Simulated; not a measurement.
**Single-point calculation of Ti6O**

System: Ti6O (P1, 7 atoms in the cell).
Method: DFT PBEsol, scalar-relativistic, plane waves, PAW, no spin polarisation.

The structure derives from an entry of the Crystallography Open Database. It belongs to a series of runs on one base structure; here: all atoms moved at random, sigma 0.4 A a component. Figures and captions count atoms from 1; the log counts them from 0 in places.

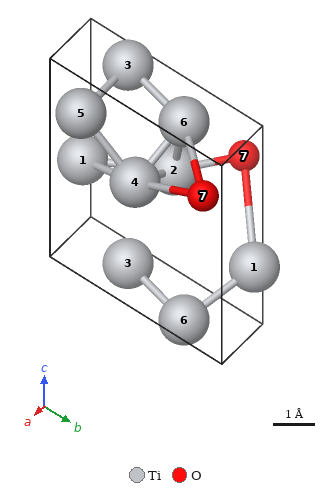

*The structure (ball-and-stick view of the cell of the calculation, set on other vectors, seen slightly off an axis; atoms are numbered from 1 in the order of the input). An atom can appear more than once, as a periodic image.*

**Key numbers**

```csv
quantity,value
outcome,converged
space group (tolerance 0.01 Å),P1 (1)
electrons treated,78
free energy,−15397.8662 eV
Fermi energy,13.783 eV
gap on the k-point mesh,none (metallic)
pressure,24.83 GPa
largest force (length of the vector),6.185 eV/Å
hardware,"2 threads of Arm Neoverse V1, 24 GiB of memory available, shared host"
wall time,3.2 min (CPU time 6.4 min)
peak memory,2 GiB
```

**Input**
```yaml
crystal:
  lattice:
    - [5.0524252047, 0.0, 0.0]
    - [-2.5262126024, 4.375528578, 0.0]
    - [0.0, 0.0, 4.6904539502]
  atoms:
    - { symbol: Ti, position: [0.3381758514, -0.0266046588, 0.3120470455] }
    - { symbol: Ti, position: [0.0365742926, 0.4596019832, 0.2382830554] }
    - { symbol: Ti, position: [0.6974087701, 0.7003334622, 0.3488477343] }
    - { symbol: Ti, position: [1.1193699728, 0.5801012273, 0.6832059035] }
    - { symbol: Ti, position: [0.6201899871, -0.1275245041, 0.779227044] }
    - { symbol: Ti, position: [0.285780585, 0.3161411223, 0.593794595] }
    - { symbol: O, position: [-0.097499459, 0.0979513678, 0.0445946223] }
basis:
  ecutwfc: 420
kpoints:
  mp_grid: { grid: [12, 12, 8] }
hamiltonian:
  xc: pbesol
scf:
  occupations: { method: gaussian, width: 0.15 }
output:
  forces: true
  stress: true
  eigenvalues: true
```

Command:
```bash
dft run input.yaml --threads 2 --pin off --max-ram 5120MiB --backend cpu --events-out ev --progress --plain --runs-dir out
```

**What the program printed**
```
Engine: dft, aarch64-unknown-linux-gnu
Pseudopotentials: kind: paw
Pseudopotential: Ti, paw, valence charge 12, recommended cutoff 420 eV (normal), Ti.paw
Pseudopotential: O, paw, valence charge 6, recommended cutoff 420 eV (normal), O.paw
Functional definition: PBEsol
  exchange = pbesol_x
  correlation = pbesol_c
Crystal: 7 atoms, lattice volume = 103.692 Å³
Basis set: ecut = 420 eV, 2085 PW (Γ), exchange–correlation on 72×72×64 points (8 copies of the dense FFT grid, shifted against one another)
Bands: 47, of which v1, the nominal top of the filled ones, is band 39 counted from 1 (38 counted from 0)
Symmetry: 1 space group operations
Space group: P1 (ITA 1), of the structure as read, at distance tolerance 4.7e-5 Å
k-points: 580 of 1152 (time reversal used)
Non-local potential: Ti, projectors of the file, l = 0: 3, l = 1: 2, l = 2: 3, l = 3: 1
Non-local potential: O, projectors of the file, l = 0: 2, l = 1: 2, l = 2: 1
PAW form: soft (Blöchl's): semilocal exchange-correlation on the pseudo side does not see the compensation charge
PAW frozen core: Ti, regenerated for the run's functional, and the local potential with it (the file was generated under x = pbe(κ = 0.804, μ = 0.2195149727645171), c = pbe(β = 0.06672455060314922))
PAW frozen core: O, regenerated for the run's functional, and the local potential with it (the file was generated under x = pbe(κ = 0.804, μ = 0.2195149727645171), c = pbe(β = 0.06672455060314922))
PAW one-centre angular grid: Ti, 590 points (default); XC on 64 Gauss nodes
PAW one-centre angular grid: O, 110 points (default); XC on 64 Gauss nodes
Initial density: superposition of atomic densities (neutral atoms: chi_scale 0, normalization atom), corrected by the library's trained network
Initial wavefunctions: pseudopotential atomic-orbital guess
Functional: x = pbesol(κ = 0.804, μ = 0.12345679012345678), c = pbesol(β = 0.046)
SCF iter   1: F=—  HF=-15398.005427 eV  |F-HF|=—  |Δ(HF+E_count)|=         —  Δρ=2.48e-2  dr2=8.77e-1  ethr=1.77e-3  ⟨swp⟩=6.7  Hψ=105661  notcnv=0
preconditioner: auto → Kerker (q_TF=auto, 2.602 Å⁻¹)  [metal: Δε(μ)=0.002 eV  Ē_g=4.628 eV  σ=0.150 eV  W_gap=0.01  n_scr=26 (ndim 8)  ℏωp=20.0 eV  f_vac=0.000  D(μ)=7.23/eV (n_scr^D=70)]
SCF iter   2: F=—  HF=-15397.893100 eV  |F-HF|=—  |Δ(HF+E_count)|=   1.12e-1  Δρ=9.67e-3  dr2=1.35e-1  ethr=1.12e-3  ⟨swp⟩=2.0  Hψ=42672  notcnv=0  defer=577
SCF iter   3: F=—  HF=-15397.868738 eV  |F-HF|=—  |Δ(HF+E_count)|=   2.44e-2  Δρ=2.51e-3  dr2=1.16e-2  ethr=1.73e-4  ⟨swp⟩=2.0  Hψ=34758  notcnv=0  defer=577
SCF iter   4: F=—  HF=-15397.866481 eV  |F-HF|=—  |Δ(HF+E_count)|=   2.26e-3  Δρ=8.04e-4  dr2=1.25e-3  ethr=1.49e-5  ⟨swp⟩=2.0  Hψ=33434  notcnv=0  defer=577
SCF iter   5: F=—  HF=-15397.866185 eV  |F-HF|=—  |Δ(HF+E_count)|=   2.96e-4  Δρ=2.59e-4  dr2=1.14e-4  ethr=1.61e-6  ⟨swp⟩=2.0  Hψ=34817  notcnv=0  defer=577
SCF iter   6: F=—  HF=-15397.866166 eV  |F-HF|=—  |Δ(HF+E_count)|=   1.89e-5  Δρ=8.43e-5  dr2=1.12e-5  ethr=1.46e-7  ⟨swp⟩=2.0  Hψ=34033  notcnv=0  defer=577
SCF iter   7: F=—  HF=-15397.866175 eV  |F-HF|=—  |Δ(HF+E_count)|=   8.72e-6  Δρ=2.69e-5  dr2=9.26e-7  ethr=1.43e-8  ⟨swp⟩=2.0  Hψ=35582  notcnv=0  defer=577
SCF iter   8: F=—  HF=-15397.866175 eV  |F-HF|=—  |Δ(HF+E_count)|=   7.11e-8  Δρ=9.50e-6  dr2=1.26e-7  ethr=1.28e-10  ⟨swp⟩=11.2  Hψ=104768  notcnv=0
SCF iter   9: F=-15397.866175 eV  HF=-15397.866175 eV  |F-HF|=1.51e-8  |Δ(HF+E_count)|=   1.25e-8  Δρ=3.56e-6  dr2=2.15e-8  ethr=1.28e-10  ⟨swp⟩=4.0  Hψ=83170  notcnv=0
SCF 1 converged in 9 iterations: F = -15397.866175 eV  dr2 = 2.15e-8
  greatest PAW one-centre occupation: 0.999 electrons in one spin orbital (limit 2), on the Ti atom at site 4 (counted from 0), in its partial waves of l = 0
```

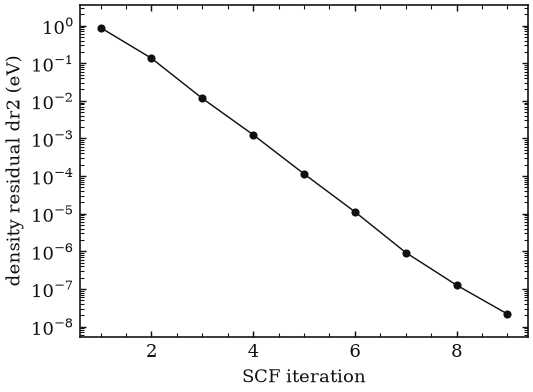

*Convergence of the self-consistent field: density residual dr2 against the SCF iteration.*

The residual falls at every step.

```
SCF converged after 9 iterations
Free energy (F): -15397.866175 eV
Harris-Foulkes:  -15397.866175 eV  (|F-HF|=1.51e-8)
Internal energy: -15397.780698 eV  (E = F + TS)
E sigma→0 (E₀):  -15397.823437 eV
Entropy (-TS):   -0.085477 eV (-12.211 meV/atom)
Fermi energy:    13.782905 eV
--- Per-component energies (eV) ---
  E_band       = -869.012157
  E_kinetic    = 1859.088653
  E_local      = -6099.471076  (includes V_loc(G=0)·N_el)
  E_nonlocal   = 123.329120
  E_hartree    = 2583.872006
  E_xc         = -662.500665
  E_vxc        = -835.353596  (∫ρ·V_xc dr)
  E_paw        = -6303.380421  (= ΣΔE_a)
  E_vpaw       = -1084.353111  (= ΣTr[D̂ρ^β])
  E_aug_tail   = 0.003112  (compensation charges beyond the density's cutoff)
  E_ewald      = -6899.593020
  E_core_change = 0.871594  (= ΣΔE_core)
  E_smearing   = -0.085477  (= −TS)
  E_closure    = 0.000000  (closes the sum)
  Σ components = -15397.866175   (vs F -15397.866175, Δ=0.00e0)
--- Forces (eV/Å), atoms counted from 1 ---
  atom   1  Ti     0.66600928     2.84026156    -2.72500666
  atom   2  Ti    -0.21709185    -2.16914675    -3.42741993
  atom   3  Ti     0.79915355     1.61071950    -3.22435524
  atom   4  Ti    -4.99082166     0.38173978     3.63278934
  atom   5  Ti     0.42385031     2.19909303     1.61186768
  atom   6  Ti     2.55910243    -4.22135617     3.62251895
  atom   7  O      0.75979925    -0.64122132     0.50946320
  max |Σ_I F_I| component: 1.43e-4 eV/Å
--- Stress (GPa, compression-positive) ---
       15.043847       0.561625       0.957200
        0.561626      26.748646      11.928500
        0.957200      11.928500      32.704268
  P = ⅓ Tr σ = 24.8323 GPa (248.323 kbar)
--- Band table (eV; the first three rows and the last of 580) ---
  k-point 0: bands = ["-42.7038", "-42.3966", "-42.1097", "-42.1021", "-41.9794", "-41.2234", "-20.4176", "-19.8653", "-19.7585", "-19.4439", "-19.2368", "-19.0317", "-18.9250", "-18.7586", "-18.6728", "-18.5337", "-18.3132", "-18.1537", "-18.0277", "-18.0031", "-17.9214", "-17.6329", "-17.3008", "-16.4752", "-5.6509", "7.4502", "7.6597", "7.9735", "9.0516", "11.0568", "11.4298", "12.1295", "12.5015", "12.7237", "12.9692", "13.0533", "13.2650", "13.4556", "13.5637", "13.9861", "14.1826", "14.4671", "14.7072", "14.8999", "15.2374", "15.6161", "15.8023"]
  k-point 1: bands = ["-42.6993", "-42.3963", "-42.1110", "-42.1021", "-41.9819", "-41.2254", "-20.4130", "-19.8679", "-19.7227", "-19.4387", "-19.2367", "-19.0440", "-18.9258", "-18.7493", "-18.6707", "-18.5328", "-18.3152", "-18.1501", "-18.0362", "-18.0048", "-17.9193", "-17.6369", "-17.3396", "-16.4760", "-5.6465", "7.4236", "7.6200", "7.9787", "9.2336", "11.0531", "11.4806", "12.0945", "12.4053", "12.6970", "12.9669", "13.0908", "13.3484", "13.4320", "13.6463", "13.8978", "14.1869", "14.4015", "14.7300", "14.9589", "15.2369", "15.5771", "15.8051"]
  k-point 2: bands = ["-42.6880", "-42.3960", "-42.1132", "-42.1024", "-41.9884", "-41.2302", "-20.4030", "-19.8612", "-19.6496", "-19.4243", "-19.2328", "-19.0713", "-18.9282", "-18.7296", "-18.6591", "-18.5319", "-18.3208", "-18.1447", "-18.0548", "-18.0115", "-17.9153", "-17.6482", "-17.4352", "-16.4778", "-5.6360", "7.3196", "7.6062", "7.9854", "9.6887", "11.0609", "11.6077", "11.9590", "12.2526", "12.6737", "12.8762", "13.1885", "13.3712", "13.4580", "13.7302", "13.7790", "14.1432", "14.3750", "14.7414", "14.9594", "15.2012", "15.5078", "15.8611"]
  k-point 579: bands = ["-42.6104", "-42.3708", "-42.2737", "-42.1232", "-41.9182", "-41.2263", "-20.3187", "-19.8346", "-19.7229", "-19.3264", "-19.1514", "-19.0479", "-18.8905", "-18.7411", "-18.6352", "-18.5231", "-18.4433", "-18.1848", "-18.1124", "-18.0049", "-17.8738", "-17.6841", "-17.5530", "-16.4849", "-5.6144", "7.3740", "7.6488", "7.8198", "10.5513", "11.3401", "11.6693", "11.8267", "12.0539", "12.6837", "12.8186", "12.8387", "12.8953", "13.3466", "13.8375", "14.1935", "14.3146", "14.5807", "14.6451", "14.8221", "15.1691", "15.3084", "15.6645"]
```

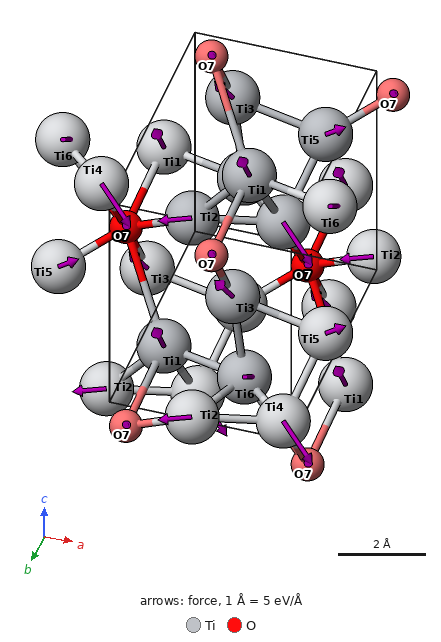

*Forces on the atoms as pink arrows (ball-and-stick view of the cell of the calculation, set on other vectors, seen at an oblique angle; neighbours outside the cell are drawn fainter; atoms are numbered from 1 in the order of the input).*

The largest act on Ti4 (6.18 eV/Å); Ti6 (6.12 eV/Å); Ti2 (4.06 eV/Å); Ti1 (3.99 eV/Å), among others. The geometry is not a stationary point of this energy.
